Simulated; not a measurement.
Consider EuAl2Si2, space group P-3m1.

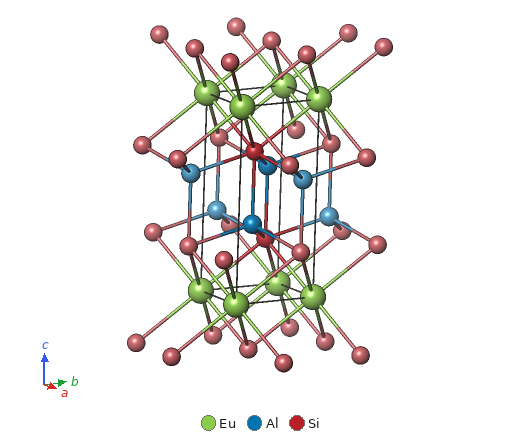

The structure (europium green, aluminium blue, silicon red). Some periodic images of atoms are drawn too.

```xyz
5
Lattice="4.1810 0.0000 0.0000 -2.0905 3.6209 0.0000 0.0000 0.0000 7.2590" Properties=species:S:1:pos:R:3 pbc="T T T"
Eu    0.0000    0.0000    0.0000
Al    0.0000    2.4139    4.5717
Al    2.0905    1.2070    2.6873
Si    0.0000    2.4139    1.8997
Si    2.0905    1.2070    5.3593
```

Method: PBEsol with U = 6 eV on Eu f; plane-wave spin-polarised DFT, collinear, default PAW files, self-consistent single point. Settings: cutoff 420 eV, 12×12×6 k-mesh, Fermi-Dirac occupations, smearing width 0.1 eV, search for lower states off, initial order ferro +, supercell matrix ([1, 0, 0], [0, 1, 0], [0, 0, 1]), start orbitals atoms, PAW set soft 2, starting moments 7 0 0 0 0 μB. The run is spin-polarised. Functional: PBEsol with U = 6 eV on Eu f. The cell is a database entry; whether it is the phase that this substance takes at low temperature was not checked, so the results belong to this structure alone. The program's own search for lower states was off in the run that this rests on. The 4f shell is half filled, so it carries no orbital moment to first order.

What does the calculation give for the site moment?

By Hund's rule a half-filled 4f shell holds seven parallel spins, so Eu carries about 7 μB. The site moments add up to 6.81 μB, near the cell's 7.01 μB; the rest lies between the atoms. Symmetry leaves 3 kinds of site among the 5 atoms, and equivalent atoms carry values of equal size. Of the site moment by atom, the largest in size is 6.87 μB, on Eu1.

Site moment by atom:

```csv
atom,site moment (μB)
Eu1,6.87
Al2,-0.01
Al3,-0.01
Si4,-0.02
Si5,-0.02
```

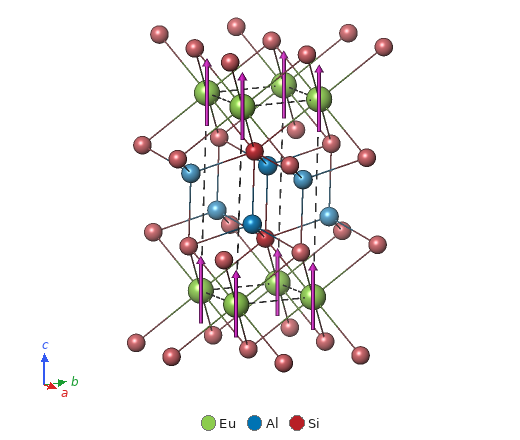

Site moment as arrows, the longest 6.87 μB. Up and down stand for the sign. Arrows give size and sign along the axis of quantisation, drawn up and down the page.

Measured cost: 15 s on 4 threads of Arm Neoverse V2, shared host (SCF, PBEsol+U, spin-polarised, EuAl2Si2, 5 atoms, k-mesh 12×12×6, cutoff 420 eV).

[Logs and program files are shortened in this print: banners, set-up blocks, solver, clock and traceback lines can be left out without a mark of their own.]

[Logs are printed without paths, hosts, clocks, repeated set-up lines and the standing remarks that a program may print on its own settings, such as how far it seeks lower states.]

[Hosts, paths, dates, database ids (printed as entryN), source tags and the programs' standing remarks are cut or masked in the printed files.]

[Where a cell is said to come from a database of computed structures, the database is the Materials Project.]
